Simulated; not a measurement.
# MoNH+ (sextet): B2PLYP, RPA-PBE over vertical gaps between states and displaced geometries, def2-SVP

How well do these functionals follow the top wave-function level for MoNH+ (sextet) over vertical gaps between states and displaced geometries?

Method: def2-SVP, all electrons in the functionals, frozen cores in the correlation of double hybrids and RPA; program: unnamed code, Gaussian basis.

The runs, in order: B2PLYP, RPA-PBE, at charge 1, sextet; charge 1, quartet; charge 1, octet; displaced geometry v1; displaced geometry v2.

13 further runs of the same task are left out: 7 that didn't finish, 6 set aside as unsound or not needed. Runs told in other sessions of the task aren't counted.

## 1. What is computed

The geometry is a PBE0/def2-TZVP stationary point (not a proven minimum). No spin-orbit coupling is included. Elements past krypton take def2 core potentials.

3 atoms, charge 1, spin multiplicity 6.

Atoms are counted from 1 here; the program's logs count them from 0.

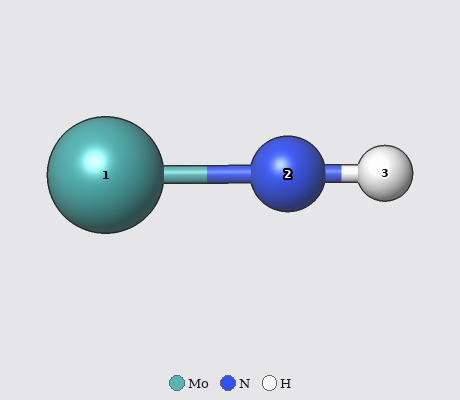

The structure; molybdenum teal, nitrogen blue, hydrogen white; atoms are numbered from 1 in the order of the file.

No dispersion term is added.

The geometry shown and the zero of energy belong to the point charge 1, sextet. The yardstick, UCCSD(T), and other wave-function levels (R restricted, U unrestricted, valence and pair active spaces) come from earlier runs.

## 2. B2PLYP, charge 1, sextet

The input, in.yaml:

```yaml
crystal:
  periodic: [false, false, false]
  atoms:
    - {symbol: Mo, position_ang: [0.000000, 0.000000, 1.619500]}
    - {symbol: N, position_ang: [0.000000, 0.000000, -0.299200]}
    - {symbol: H, position_ang: [0.000000, 0.000000, -1.320300]}
basis:
  gaussian: {orbitals: def2-SVP}
total_charge: 1
magnetization: {spin_polarized: true, initial_magnetization: 5}
hamiltonian: {xc: {name: B2PLYP}}
correlation: {electrons: outside_noble_gas}
```

Command:

```bash
dft run in.yaml --threads 1 --pin off --events-out ev --progress --plain --max-ram 2393MiB
```

Log:

```text
Functional definition: B2PLYP
  name "B2PLYP"
  cite "Grimme, J. Chem. Phys. 124, 034108 (2006) doi:10.1063/1.2148954"
  cite "Becke, Phys. Rev. A 38, 3098 (1988) doi:10.1103/PhysRevA.38.3098"
  cite "Lee, Yang & Parr, Phys. Rev. B 37, 785 (1988) doi:10.1103/PhysRevB.37.785"
  parameter a = 0.53
  parameter c = 0.27
  exchange = (1 - a)*b88_x + a*exact_x
  correlation = (1 - c)*lyp_c + c*(mp2_os + mp2_ss)
522 factors; integrals over basis functions are off by at most 1.3e-3 eV
mean field evaluation 1: about -3332.7396 eV, gradient 4.0e1 eV
mean field evaluation 2: about -3332.8494 eV, gradient 4.0e1 eV
mean field evaluation 4: about -3338.7895 eV, gradient 1.2e1 eV
mean field evaluation 8: about -3339.7296 eV, gradient 6.7e-1 eV
mean field evaluation 16: about -3339.7457 eV, gradient 1.3e-2 eV
mean field evaluation 32: about -3340.2510 eV, gradient 3.7e-1 eV
mean field evaluation 64: about -3340.1172 eV, gradient 1.0e0 eV
mean field evaluation 96: about -3299.7035 eV, gradient 4.2e1 eV
mean field -3340.26444878 eV, -122.7524543800 hartree, gradient 2.2e-6 eV, S^2 8.890972; 10 other end points of the search recorded, 0 dependent functions left out
5 core orbitals not correlated: weight in the atoms' cores, before any rotation towards them, 0.997 or more for the frozen orbitals, at most 0.001 for the correlated occupied ones
reference -3340.26457992 eV, -122.7524591994 hartree; 8, 3 occupied and 37, 42 virtual orbitals, 522 factors
second order -7.03931718 eV of doubles, -0.00000000 eV of singles
Total energy: -3342.16519556 eV, -122.8223055358 hartree
```

Wall time 14 s (1 thread of Arm Neoverse V2, shared host).

From the report: ⟨S²⟩ of the determinant 8.891 (pure sextet: 8.75).

## 3. B2PLYP, charge 1, quartet

in.yaml: that of step 2 with these lines changed.

```diff
@@ -9,3 +9,3 @@
 total_charge: 1
-magnetization: {spin_polarized: true, initial_magnetization: 5}
+magnetization: {spin_polarized: true, initial_magnetization: 3}
 hamiltonian: {xc: {name: B2PLYP}}
```

Launched as before.

Log:

```text
Functional definition: B2PLYP
  name "B2PLYP"
  cite "Grimme, J. Chem. Phys. 124, 034108 (2006) doi:10.1063/1.2148954"
  cite "Becke, Phys. Rev. A 38, 3098 (1988) doi:10.1103/PhysRevA.38.3098"
  cite "Lee, Yang & Parr, Phys. Rev. B 37, 785 (1988) doi:10.1103/PhysRevB.37.785"
  parameter a = 0.53
  parameter c = 0.27
  exchange = (1 - a)*b88_x + a*exact_x
  correlation = (1 - c)*lyp_c + c*(mp2_os + mp2_ss)
522 factors; integrals over basis functions are off by at most 1.3e-3 eV
mean field evaluation 1: about -3319.6604 eV, gradient 6.5e1 eV
mean field evaluation 2: about -3319.7462 eV, gradient 6.5e1 eV
mean field evaluation 4: about -3335.2992 eV, gradient 2.5e1 eV
mean field evaluation 8: about -3340.1362 eV, gradient 2.7e0 eV
mean field evaluation 16: about -3340.6970 eV, gradient 9.1e-2 eV
mean field evaluation 32: about -3305.7628 eV, gradient 6.6e1 eV
mean field evaluation 64: about -3341.8460 eV, gradient 3.1e-6 eV
mean field evaluation 96: about -3341.5710 eV, gradient 1.4e0 eV
mean field evaluation 128: about -3341.8417 eV, gradient 4.8e-1 eV
mean field evaluation 160: about -3341.8460 eV, gradient 2.3e-4 eV
mean field evaluation 192: about -3339.1144 eV, gradient 8.6e-1 eV
mean field evaluation 224: about -3340.7506 eV, gradient 7.5e-1 eV
mean field evaluation 256: about -3329.7856 eV, gradient 2.2e1 eV
mean field evaluation 288: about -3292.3385 eV, gradient 5.6e1 eV
mean field -3341.84600624 eV, -122.8105755447 hartree, gradient 9.6e-7 eV, S^2 4.885972; 13 other end points of the search recorded, 0 dependent functions left out
5 core orbitals not correlated: weight in the atoms' cores, before any rotation towards them, 0.996 or more for the frozen orbitals, at most 0.002 for the correlated occupied ones
reference -3341.84613340 eV, -122.8105802177 hartree; 7, 4 occupied and 38, 41 virtual orbitals, 522 factors
second order -7.51290065 eV of doubles, -0.00000000 eV of singles
Total energy: -3343.87461657 eV, -122.8851255994 hartree
```

Run time: 30 s. Hardware: 1 thread of Arm Neoverse V2, shared host.

From the report: ⟨S²⟩ of the determinant 4.886 (pure quartet: 3.75). The determinant of B2PLYP (⟨S²⟩ 4.89) is far from a pure spin state, so its energy mixes those of several spin states; that is harmless only where they are near-degenerate.

From charge 1, sextet: -164.9 kJ/mol.

## 4. B2PLYP, charge 1, octet

in.yaml: that of step 3 with these lines changed.

```diff
@@ -9,3 +9,3 @@
 total_charge: 1
-magnetization: {spin_polarized: true, initial_magnetization: 3}
+magnetization: {spin_polarized: true, initial_magnetization: 7}
 hamiltonian: {xc: {name: B2PLYP}}
```

Launched as before.

Log:

```text
Functional definition: B2PLYP
  name "B2PLYP"
  cite "Grimme, J. Chem. Phys. 124, 034108 (2006) doi:10.1063/1.2148954"
  cite "Becke, Phys. Rev. A 38, 3098 (1988) doi:10.1103/PhysRevA.38.3098"
  cite "Lee, Yang & Parr, Phys. Rev. B 37, 785 (1988) doi:10.1103/PhysRevB.37.785"
  parameter a = 0.53
  parameter c = 0.27
  exchange = (1 - a)*b88_x + a*exact_x
  correlation = (1 - c)*lyp_c + c*(mp2_os + mp2_ss)
522 factors; integrals over basis functions are off by at most 1.3e-3 eV
mean field evaluation 1: about -3335.7585 eV, gradient 2.5e1 eV
mean field evaluation 2: about -3335.8841 eV, gradient 2.5e1 eV
mean field evaluation 4: about -3338.8660 eV, gradient 1.1e0 eV
mean field evaluation 8: about -3338.8859 eV, gradient 3.0e-2 eV
mean field evaluation 16: about -3338.8859 eV, gradient 5.5e-5 eV
mean field -3338.88589995 eV, -122.7017936451 hartree, gradient 3.0e-6 eV, S^2 15.758386; 0 other end points of the search recorded, 0 dependent functions left out
5 core orbitals not correlated: weight in the atoms' cores, before any rotation towards them, 0.995 or more for the frozen orbitals, at most 0.003 for the correlated occupied ones
reference -3338.88603113 eV, -122.7017984659 hartree; 9, 2 occupied and 36, 43 virtual orbitals, 522 factors
second order -5.04525642 eV of doubles, -0.00000000 eV of singles
Total energy: -3340.24825036 eV, -122.7518590993 hartree
```

Run time: 2.5 s. Hardware: 1 thread of Arm Neoverse V2, shared host.

From the report: ⟨S²⟩ of the determinant 15.758 (pure octet: 15.75).

From charge 1, sextet: +185.0 kJ/mol.

## 5. B2PLYP, displaced geometry v1

The input, in.yaml:

```yaml
crystal:
  periodic: [false, false, false]
  atoms:
    - {symbol: Mo, position_ang: [-0.015433, -0.009008, 1.641140]}
    - {symbol: N, position_ang: [-0.016266, -0.025151, -0.288713]}
    - {symbol: H, position_ang: [0.031698, 0.034159, -1.352427]}
basis:
  gaussian: {orbitals: def2-SVP}
total_charge: 1
magnetization: {spin_polarized: true, initial_magnetization: 5}
hamiltonian: {xc: {name: B2PLYP}}
correlation: {electrons: outside_noble_gas}
```

Launched as before.

Log:

```text
Functional definition: B2PLYP
  name "B2PLYP"
  cite "Grimme, J. Chem. Phys. 124, 034108 (2006) doi:10.1063/1.2148954"
  cite "Becke, Phys. Rev. A 38, 3098 (1988) doi:10.1103/PhysRevA.38.3098"
  cite "Lee, Yang & Parr, Phys. Rev. B 37, 785 (1988) doi:10.1103/PhysRevB.37.785"
  parameter a = 0.53
  parameter c = 0.27
  exchange = (1 - a)*b88_x + a*exact_x
  correlation = (1 - c)*lyp_c + c*(mp2_os + mp2_ss)
522 factors; integrals over basis functions are off by at most 1.1e-3 eV
mean field evaluation 1: about -3333.1471 eV, gradient 3.9e1 eV
mean field evaluation 2: about -3333.2465 eV, gradient 3.9e1 eV
mean field evaluation 4: about -3339.3624 eV, gradient 9.8e0 eV
mean field evaluation 8: about -3340.0244 eV, gradient 7.0e-1 eV
mean field evaluation 16: about -3340.2093 eV, gradient 5.4e-1 eV
mean field evaluation 32: about -3340.2265 eV, gradient 4.6e-3 eV
mean field evaluation 64: about -3340.2276 eV, gradient 7.8e-3 eV
mean field evaluation 96: about -3340.2270 eV, gradient 7.3e-2 eV
mean field evaluation 128: about -3340.2254 eV, gradient 1.1e-1 eV
mean field -3340.22693357 eV, -122.7510757215 hartree, gradient 2.5e-10 eV, S^2 8.916566; 8 other end points of the search recorded, 0 dependent functions left out
5 core orbitals not correlated: weight in the atoms' cores, before any rotation towards them, 0.997 or more for the frozen orbitals, at most 0.001 for the correlated occupied ones
reference -3340.22706454 eV, -122.7510805344 hartree; 8, 3 occupied and 37, 42 virtual orbitals, 522 factors
second order -7.04074531 eV of doubles, -0.00000000 eV of singles
Total energy: -3342.12806577 eV, -122.8209410413 hartree
```

Wall time 45 s (1 thread of Arm Neoverse V2, shared host).

From the report: ⟨S²⟩ of the determinant 8.917 (pure sextet: 8.75).

From charge 1, sextet: +3.6 kJ/mol.

## 6. B2PLYP, displaced geometry v2

The input, in.yaml:

```yaml
crystal:
  periodic: [false, false, false]
  atoms:
    - {symbol: Mo, position_ang: [0.084376, 0.005225, 1.614498]}
    - {symbol: N, position_ang: [-0.080498, 0.013599, -0.292609]}
    - {symbol: H, position_ang: [-0.003878, -0.018825, -1.321889]}
basis:
  gaussian: {orbitals: def2-SVP}
total_charge: 1
magnetization: {spin_polarized: true, initial_magnetization: 5}
hamiltonian: {xc: {name: B2PLYP}}
correlation: {electrons: outside_noble_gas}
```

Launched as before.

Log:

```text
Functional definition: B2PLYP
  name "B2PLYP"
  cite "Grimme, J. Chem. Phys. 124, 034108 (2006) doi:10.1063/1.2148954"
  cite "Becke, Phys. Rev. A 38, 3098 (1988) doi:10.1103/PhysRevA.38.3098"
  cite "Lee, Yang & Parr, Phys. Rev. B 37, 785 (1988) doi:10.1103/PhysRevB.37.785"
  parameter a = 0.53
  parameter c = 0.27
  exchange = (1 - a)*b88_x + a*exact_x
  correlation = (1 - c)*lyp_c + c*(mp2_os + mp2_ss)
522 factors; integrals over basis functions are off by at most 1.1e-3 eV
mean field evaluation 1: about -3333.1995 eV, gradient 3.9e1 eV
mean field evaluation 2: about -3333.3022 eV, gradient 3.9e1 eV
mean field evaluation 4: about -3339.4584 eV, gradient 9.5e0 eV
mean field evaluation 8: about -3340.0875 eV, gradient 6.9e-1 eV
mean field evaluation 16: about -3340.2446 eV, gradient 3.2e-1 eV
mean field evaluation 32: about -3340.2513 eV, gradient 1.1e-4 eV
mean field evaluation 64: about -3340.2534 eV, gradient 7.5e-4 eV
mean field evaluation 96: about -3340.2535 eV, gradient 2.4e-4 eV
mean field evaluation 128: about -3339.9513 eV, gradient 1.7e0 eV
mean field -3340.25351626 eV, -122.7520526176 hartree, gradient 1.3e-10 eV, S^2 8.884676; 8 other end points of the search recorded, 0 dependent functions left out
5 core orbitals not correlated: weight in the atoms' cores, before any rotation towards them, 0.997 or more for the frozen orbitals, at most 0.001 for the correlated occupied ones
reference -3340.25364719 eV, -122.7520574290 hartree; 8, 3 occupied and 37, 42 virtual orbitals, 522 factors
second order -7.07353184 eV of doubles, -0.00000000 eV of singles
Total energy: -3342.16350079 eV, -122.8222432541 hartree
```

Wall time 43 s (1 thread of Arm Neoverse V2, shared host).

From the report: ⟨S²⟩ of the determinant 8.885 (pure sextet: 8.75).

From charge 1, sextet: +0.2 kJ/mol.

[end of part 1 of 2]
